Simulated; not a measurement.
# SnO2: a sublattice displacement scan

This session takes SnO2 and sets out to measure how stiffly every Sn atom is held.

Method: DFT LDA, scalar-relativistic, plane waves, PAW.

## (1) Starting point

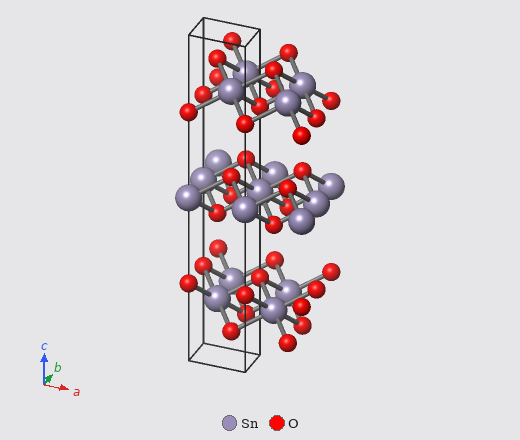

The starting structure, seen slightly off an axis (tin purple, oxygen red). 2×2×1 cells are drawn. The cell drawn here is the conventional one.

As a file:

```cif
data_structure
_symmetry_space_group_name_H-M 'P 1'
_symmetry_Int_Tables_number 1
_cell_length_a 5.1510
_cell_length_b 5.1510
_cell_length_c 5.1510
_cell_angle_alpha 36.594
_cell_angle_beta 36.594
_cell_angle_gamma 36.594
_cell_volume 43.49
loop_
_atom_site_label
_atom_site_type_symbol
_atom_site_fract_x
_atom_site_fract_y
_atom_site_fract_z
_atom_site_occupancy
Sn1 Sn 0.50000 0.50000 0.50000 1
O1 O 0.23717 0.23717 0.23717 1
O2 O 0.76283 0.76283 0.76283 1
```

Source of the structure: the Materials Project (structure only).

## (2) Quick check of gap, pressure and forces

The input, input.yaml:

```yaml
crystal:
  lattice:
    - [1.6170930752, 0.9336291223, 4.800592584]
    - [-1.6170930752, 0.9336291223, 4.800592584]
    - [0.0, -1.8672582446, 4.800592584]
  atoms:
    - { symbol: Sn, position: [0.5, 0.5, 0.5] }
    - { symbol: O, position: [0.23717, 0.23717, 0.23717] }
    - { symbol: O, position: [0.76283, 0.76283, 0.76283] }
basis:
  ecutwfc: 420
kpoints:
  mp_grid: { grid: [6, 6, 6] }
hamiltonian:
  xc: lda
scf:
  occupations: { method: gaussian, width: 0.1 }
output:
  forces: true
  stress: true
  eigenvalues: true
```

Launch:

```console
$ dft run input.yaml --threads 1 --pin off --max-ram 1228MiB --backend cpu --events-out ev --progress --plain --runs-dir out
```

The log of the run (excerpt; [...] marks lines left out):

```text
[...]
SCF converged after 6 iterations
Free energy (F): -6989.474498 eV
[...]
E sigma→0 (E₀):  -6989.474498 eV
Fermi energy:    6.597524 eV
[...]
--- Forces (eV/Å), atoms counted from 1 ---
  atom   1  Sn     0.00000000    -0.00000000     0.00000000
  atom   2  O     -0.00000000    -0.00000000    -0.67586954
  atom   3  O      0.00000000     0.00000000     0.67586954
[...]
--- Stress (GPa, compression-positive) ---
      -10.026692       0.000000      -0.000000
       -0.000000     -10.026692       0.000000
       -0.000000       0.000000      -7.366761
  P = ⅓ Tr σ = -9.1400 GPa (-91.400 kbar)
--- Band table (eV; the first three rows and the last of 32) ---
  k-point 0: bands = ["-14.1677", "-13.9942", "-13.9942", "-13.7906", "-13.7906", "-12.0122", "-10.1140", "1.7828", "4.4191", "4.4191", "4.8119", "4.8119", "5.5853", "7.4777", "11.2132", "16.4690", "16.4690"]
[...]
```

Run time: 1.7 s. Hardware: 1 thread of an Arm CPU, shared host; peak memory 0.29 GiB.

No relaxation comes first: the listed cell is the starting point.

## (3) Zero of the scan

Edit input.yaml of step 2 so:

```diff
@@ -12,3 +12,3 @@
 kpoints:
-  mp_grid: { grid: [6, 6, 6] }
+  mp_grid: { grid: [12, 12, 12] }
 hamiltonian:
@@ -16,3 +16,3 @@
 scf:
-  occupations: { method: gaussian, width: 0.1 }
+  occupations: { method: gaussian, width: 0.05 }
 output:
@@ -21 +21,5 @@
   eigenvalues: true
+  write_density: true
+  write_potential: true
+  elf: true
+  volumetric_format: npy
```

Launch:

```console
$ dft run input.yaml --threads 1 --pin off --max-ram 1228MiB --backend cpu --events-out ev --progress --plain --runs-dir out
```

The log of the run:

```text
Warning: RAYON_NUM_THREADS=1 ignored (pool sized by the plan → 1); use --threads N
basis.fft_grid_basis auto: the FFT boxes are laid along the combinations [[1, -1, 0], [0, 1, 0], [0, -1, 1]] of the cell's own vectors, 3.234, 5.151 and 3.234 Å long. The dense box has 24×36×24 points. Along the cell's own vectors, as sized, it would have 36×36×36, 2.25 times as many. Of the 12 symmetry operations that the crystal satisfies within crystal.symmetry.tolerance (time reversal apart; of a slab, those that keep its plane) the dense box along the cell's own vectors carries 12, and the one as laid loses 8 of those. basis.fft_grid_basis: typed keeps the cell's own vectors: state it where this run's energies or levels are differenced outside the engine with another run's, or held beside a run that keeps those vectors. Those combinations have planes normal to reciprocal vector 3, as the cell's own vectors have. Each planar average written beside output.write_density, output.write_potential has a row for each plane of the box: 24. The volumetric files lie along those combinations, not along the cell's own vectors: a cube or XSF file states them, and fields.json those of NumPy files.
Engine: dft, aarch64-unknown-linux-gnu
Pseudopotentials: kind: paw
Pseudopotential: Sn, paw, valence charge 14, recommended cutoff 420 eV (normal), Sn.paw
Pseudopotential: O, paw, valence charge 6, recommended cutoff 420 eV (normal), O.paw
Functional definition: SPW92
  exchange = slater_x
  correlation = pw_c
Crystal: 3 atoms, lattice volume = 43.487 Å³
Basis set: ecut = 420 eV, 863 PW (Γ), FFT grids on a1−a2, a2, −a2+a3
Bands: 17, of which v1, the nominal top of the filled ones, is band 13 counted from 1 (12 counted from 0)
Symmetry: 12 space group operations
Space group: R-3m (ITA 166), of the structure as read, at distance tolerance 3.5e-5 Å
k-points: 189 of 1728
Non-local potential: Sn, projectors of the file, l = 0: 2, l = 1: 2, l = 2: 2, l = 3: 2
Non-local potential: O, projectors of the file, l = 0: 2, l = 1: 2, l = 2: 1
PAW form: soft (Blöchl's): semilocal exchange-correlation on the pseudo side does not see the compensation charge
PAW frozen core: Sn, regenerated for the run's functional, and the local potential with it (the file was generated under x = pbe(κ = 0.804, μ = 0.2195149727645171), c = pbe(β = 0.06672455060314922))
PAW frozen core: O, regenerated for the run's functional, and the local potential with it (the file was generated under x = pbe(κ = 0.804, μ = 0.2195149727645171), c = pbe(β = 0.06672455060314922))
PAW one-centre angular grid: Sn, 590 points (default); XC on 64 Gauss nodes
PAW one-centre angular grid: O, 110 points (default); XC on 64 Gauss nodes
Initial density: superposition of atomic densities (neutral atoms: chi_scale 0, normalization atom), corrected by the library's trained network
Initial wavefunctions: pseudopotential atomic-orbital guess
Functional: x = slater, c = lda
SCF iter   1: F=—  HF=-6989.508144 eV  |F-HF|=—  |Δ(HF+E_count)|=         —  Δρ=1.70e-2  dr2=1.11e-1  ethr=1.77e-3  ⟨swp⟩=6.0  Hψ=17021  notcnv=0
preconditioner: auto → none  [insulator: Δε(μ)=1.615 eV  Ē_g=19.304 eV  σ=0.050 eV  W_gap=1.00  n_scr=14 (ndim 8)  ℏωp=28.7 eV  f_vac=0.168  D(μ)=0.00/eV (n_scr^D=0)  ε∞_Penn≈3.2]
SCF iter   2: F=—  HF=-6989.485174 eV  |F-HF|=—  |Δ(HF+E_count)|=   2.30e-2  Δρ=1.04e-2  dr2=3.13e-2  ethr=4.28e-4  ⟨swp⟩=2.0  Hψ=6746  notcnv=0
SCF iter   3: F=—  HF=-6989.475764 eV  |F-HF|=—  |Δ(HF+E_count)|=   9.41e-3  Δρ=1.97e-3  dr2=9.17e-4  ethr=1.21e-4  ⟨swp⟩=2.0  Hψ=5146  notcnv=0
SCF iter   4: F=—  HF=-6989.475435 eV  |F-HF|=—  |Δ(HF+E_count)|=   3.29e-4  Δρ=4.56e-4  dr2=3.67e-5  ethr=3.53e-6  ⟨swp⟩=2.3  Hψ=5711  notcnv=0
SCF iter   5: F=—  HF=-6989.475421 eV  |F-HF|=—  |Δ(HF+E_count)|=   1.35e-5  Δρ=3.32e-5  dr2=2.94e-7  ethr=1.41e-7  ⟨swp⟩=2.7  Hψ=4745  notcnv=0
SCF iter   6: F=-6989.475421 eV  HF=-6989.475421 eV  |F-HF|=4.64e-9  |Δ(HF+E_count)|=   3.84e-8  Δρ=1.14e-5  dr2=1.99e-8  ethr=3.85e-10  ⟨swp⟩=10.0  Hψ=23967  notcnv=0
SCF 1 converged in 6 iterations: F = -6989.475421 eV  dr2 = 1.99e-8
SCF converged after 6 iterations
Free energy (F): -6989.475421 eV
Harris-Foulkes:  -6989.475421 eV  (|F-HF|=4.64e-9)
Internal energy: -6989.475421 eV  (E = F + TS)
E sigma→0 (E₀):  -6989.475421 eV
Fermi energy:    6.593541 eV
--- Per-component energies (eV) ---
  E_band       = -141.054140
  E_kinetic    = 535.377653
  E_local      = -1983.106594  (includes V_loc(G=0)·N_el)
  E_nonlocal   = 74.338180
  E_hartree    = 978.315109
  E_xc         = -520.230570
  E_vxc        = -281.079678  (∫ρ·V_xc dr)
  E_paw        = -4298.294633  (= ΣΔE_a)
  E_vpaw       = -443.220559  (= ΣTr[D̂ρ^β])
  E_aug_tail   = 0.004890  (compensation charges beyond the density's cutoff)
  E_ewald      = -1776.498197
  E_core_change = 0.618741  (= ΣΔE_core)
  E_smearing   = -0.000000  (= −TS)
  E_closure    = -0.000000  (closes the sum)
  Σ components = -6989.475421   (vs F -6989.475421, Δ=0.00e0)
--- Forces (eV/Å), atoms counted from 1 ---
  atom   1  Sn     0.00000000     0.00000000     0.00000000
  atom   2  O     -0.00000000    -0.00000000    -0.67582202
  atom   3  O      0.00000000     0.00000000     0.67582202
  max |Σ_I F_I| component: 4.63e-18 eV/Å
--- Stress (GPa, compression-positive) ---
      -10.023921       0.000000      -0.000000
       -0.000000     -10.023921       0.000000
       -0.000000       0.000000      -7.363403
  P = ⅓ Tr σ = -9.1371 GPa (-91.371 kbar)
--- Band table (eV; the first three rows and the last of 189) ---
  k-point 0: bands = ["-14.1677", "-13.9942", "-13.9942", "-13.7906", "-13.7906", "-12.0126", "-10.1145", "1.7825", "4.4185", "4.4185", "4.8113", "4.8113", "5.5850", "7.4776", "11.2130", "16.4689", "16.4689"]
  k-point 1: bands = ["-14.1431", "-14.0413", "-13.9790", "-13.8070", "-13.7916", "-11.9611", "-10.0152", "1.7018", "3.9825", "4.2261", "4.6314", "4.9012", "5.6342", "7.9319", "11.4944", "15.7125", "16.6191"]
  k-point 2: bands = ["-14.2095", "-14.0446", "-13.9403", "-13.8354", "-13.7907", "-11.8003", "-9.7637", "1.3767", "3.2915", "3.8498", "4.1974", "5.0049", "5.6537", "8.8797", "12.1747", "14.7873", "17.0064"]
  k-point 188: bands = ["-14.1685", "-13.9940", "-13.9940", "-13.7904", "-13.7904", "-11.9068", "-10.2635", "2.1781", "4.3559", "4.3559", "4.3961", "4.8611", "4.8611", "8.7631", "11.1559", "16.6445", "16.6445"]
```

Wall time 11 s (1 thread of an Arm CPU, shared host); peak memory 0.37 GiB.

Axes a, b and c in the maps are those of this run's conventional cell (a, b, c = 3.234, 3.234, 14.402 Å).

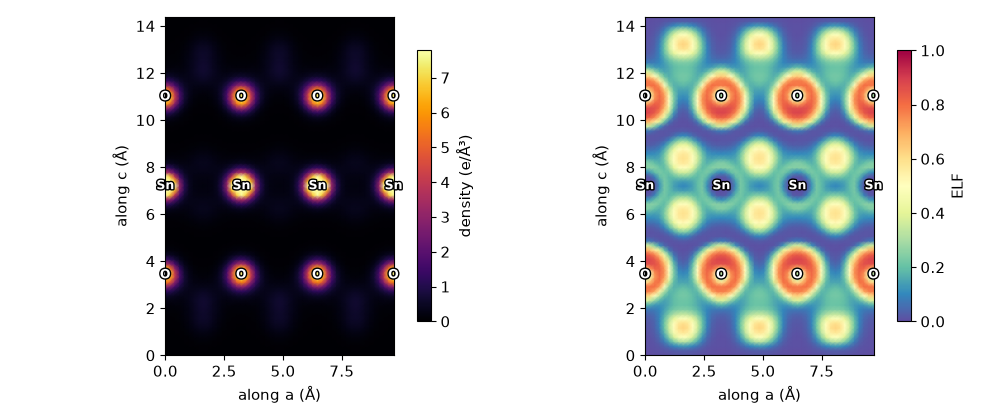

Density (left) and ELF (right) in a lattice plane of the grid's cell (edges 3.23 and 14.40 Å, at 0.000 of the third edge), which holds Sn and O. Only atoms in the plane are labelled; the density scale stops at 7.78 e/Å³. Both are smooth fields of the valence electrons: close to the nuclei they are not physical.

Outside the cores ELF peaks at 0.89 beside O, off the lines to its neighbours, 0.6 Å from O; 0.83 in the shell around O, 0.6 Å from O.

The reference gives a free energy of -6989.4754 eV, pressure -9.14 GPa, largest force 0.676 eV/Å and gap on the mesh 1.77 eV.

## (4) Changed: mp_grid.shift [0.5, 0.5, 0.5], chi_scale 0.3

Edit input.yaml of step 3 so:

```diff
@@ -12,3 +12,3 @@
 kpoints:
-  mp_grid: { grid: [12, 12, 12] }
+  mp_grid: { grid: [12, 12, 12], shift: [0.5, 0.5, 0.5] }
 hamiltonian:
@@ -17,9 +17,6 @@
   occupations: { method: gaussian, width: 0.05 }
+  initial_density: { chi_scale: 0.3 }
 output:
   forces: true
+  eigenvalues: true
   stress: true
-  eigenvalues: true
-  write_density: true
-  write_potential: true
-  elf: true
-  volumetric_format: npy
```

Launch:

```console
$ dft run input.yaml --threads 1 --pin off --max-ram 1228MiB --backend cpu --events-out ev --progress --plain --runs-dir out
```

The log of the run (excerpt; [...] marks lines left out):

```text
Warning: RAYON_NUM_THREADS=1 ignored (pool sized by the plan → 1); use --threads N
[...]
[... 4 set-up lines as earlier in the session ...]
[...]
Crystal: 3 atoms, lattice volume = 43.487 Å³
Basis set: ecut = 420 eV, 863 PW (Γ), FFT grids on a1−a3, a2−a3, a3
Bands: 17, of which v1, the nominal top of the filled ones, is band 13 counted from 1 (12 counted from 0)
[... 2 set-up lines as earlier in the session ...]
k-points: 182 of 1728
[...]
SCF iter   1: F=—  HF=-6999.626113 eV  |F-HF|=—  |Δ(HF+E_count)|=         —  Δρ=2.59e-1  dr2=3.31e1  ethr=3.10e-3  ⟨swp⟩=6.3  Hψ=17646  notcnv=0
[...]
SCF iter   7: F=-6989.475441 eV  HF=-6989.475441 eV  |F-HF|=4.41e-9  |Δ(HF+E_count)|=   2.46e-6  Δρ=1.41e-5  dr2=6.15e-8  ethr=3.85e-10  ⟨swp⟩=4.9  Hψ=17872  notcnv=0
[...]
SCF converged after 7 iterations
Free energy (F): -6989.475441 eV
[...]
E sigma→0 (E₀):  -6989.475441 eV
Fermi energy:    6.606386 eV
[...]
--- Forces (eV/Å), atoms counted from 1 ---
  atom   1  Sn    -0.00000000     0.00000000    -0.00000000
  atom   2  O     -0.00000000    -0.00000000    -0.67579701
  atom   3  O      0.00000000     0.00000000     0.67579701
[...]
--- Stress (GPa, compression-positive) ---
      -10.023133       0.000000      -0.000000
       -0.000000     -10.023133       0.000000
       -0.000000       0.000000      -7.361863
  P = ⅓ Tr σ = -9.1360 GPa (-91.360 kbar)
--- Band table (eV; the first three rows and the last of 182) ---
  k-point 0: bands = ["-14.1681", "-13.9947", "-13.9947", "-13.7911", "-13.7911", "-12.0109", "-10.1168", "1.7879", "4.4173", "4.4173", "4.8124", "4.8124", "5.5570", "7.5074", "11.2132", "16.4716", "16.4716"]
[...]
```

Wall time 10 s (1 thread of an Arm CPU, shared host); peak memory 0.36 GiB.

```csv
run,ending,energy change,pressure (GPa),gap (eV),force (eV/Å),cycles,time
step 3,converged,0,-9.1,1.77,0.68,6,11 s
variant,converged,0.0 meV/atom,-9.1,1.81,0.68,7,10 s
```

Changing the k-point mesh and start moves the energy by 0.0 meV/atom, and the gap on the mesh goes from 1.77 to 1.81 eV. The energy is not variational in the mesh, so the sign tells nothing. A gap read on a mesh depends on which points the mesh holds, and a coarse mesh shifts the density too.

## (5) The scan: a sublattice displacement scan

Every Sn atom is moved by x along the Cartesian unit vector (0.000, -0.879, 0.478); the cell and all other atoms stay fixed. Forces below are components along that vector, summed over the moved atoms.

(Part 1 of 2 ends here.)
